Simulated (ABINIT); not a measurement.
TePb (Fm-3m), treated twice.

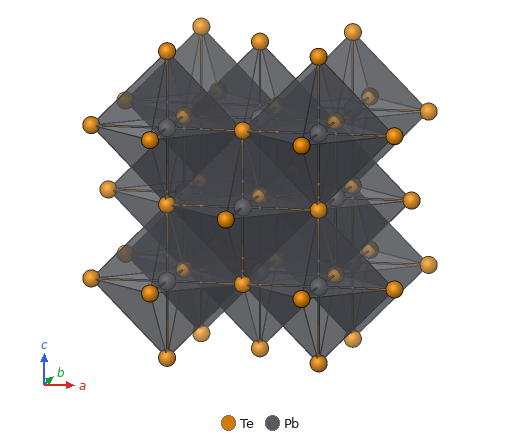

The structure (tellurium orange, lead dark grey). Some periodic images of atoms are drawn too.

Symmetry: Fm-3m, No. 225, cubic system. The conventional cell has a = 6.462 Å, b = 6.462 Å, c = 6.462 Å, α = 90.00°, β = 90.00°, γ = 90.00°. Nearest to Te lie 6 Pb at 3.23 Å. Pb has 6 Te at 3.23 Å nearest. Farther neighbours and most contacts between anions are not listed.

```xyz
2
Lattice="0.0000 3.2310 3.2310 3.2310 0.0000 3.2310 3.2310 3.2310 0.0000" Properties=species:S:1:pos:R:3 pbc="T T T"
Te    3.2310    3.2310    3.2310
Pb    0.0000    0.0000    0.0000
```

The cell and positions come from the Crystallography Open Database and are kept as given unless a step says otherwise. Spin-orbit coupling is left out unless a run names it.

The first (ABINIT, G0W0 on PBE, norm-conserving files, 4×4×4 mesh, 132 bands, screening to 136.1 eV, Godby-Needs plasmon pole) moved the gap on the mesh from 0.74 eV to 0.87 eV.

Question: What gap does the second give (ABINIT, self-consistent COHSEX on PBE, norm-conserving files, 4×4×4 mesh, 132 bands, screening to 136.1 eV, static, carried to self-consistency)?

1.31 eV, that is +0.45 eV from the first. The static self-energy lacks the factor Z, and iterating it weakens the screening, so it overshoots.

The 4×4×4 mesh is coarse for this cell, which bears on the long-range parts of exchange and screening.

Where an edge is built on 6p states of lead, bismuth or thallium, scalar-relativistic gaps usually stand too wide, by a few tenths to over one eV.

Wall times in the study that this comes from, which may hold more runs than are used here (ABINIT, PBE, TePb, 2 atoms, cutoff 39 Ha), all on 8 MPI ranks of Intel Xeon Platinum 8488C (Sapphire Rapids), shared host:

| run | k-mesh | bands | screening cutoff | frequencies | runs | wall time |
| --- | --- | --- | --- | --- | --- | --- |
| SCF | 6×6×6 | – | – | – | 1 | 23 s |
| states at fixed density | 4×4×4 | 144 | – | – | 1 | 65 s |
| screening | 4×4×4 | 132 | 5 Ha | plasmon pole | 1 | 2 min |
| G0W0 self-energy | 4×4×4 | 132 | 5 Ha | plasmon pole | 1 | 21 s |
| self-consistent COHSEX self-energy, one cycle | 4×4×4 | 132 | 5 Ha | – | 7 | 93 s to 2.4 min each |
| screening, one cycle | 4×4×4 | 132 | 5 Ha | – | 12 | 17 to 98 s each |

Each time is that of one step. Some steps read the files of earlier runs, which need not all be listed here.

[Paths, hosts, dates, memory and timing lines, banners, echoed tables and standing remarks are left out of the program output.]

[Logs are printed without paths, hosts, clocks, repeated set-up lines and the standing remarks that a program may print on its own settings, such as how far it seeks lower states.]

[Runs of the session that timed out or met a known fault of the program may be left out.]

[Hosts, paths, dates, database ids (printed as entryN), source tags and the programs' standing remarks are cut or masked in the printed files.]

[G0W0 gaps are taken among the corrected bands and points alone; a level outside them can change the order at an edge.]

[Where the unnamed code stands beside ABINIT at settings called matched, ABINIT's density can come from a denser mesh and the files from another edition; pairs whose starting gaps differed by over 0.03 eV were left out, so agreement reads better than it is.]
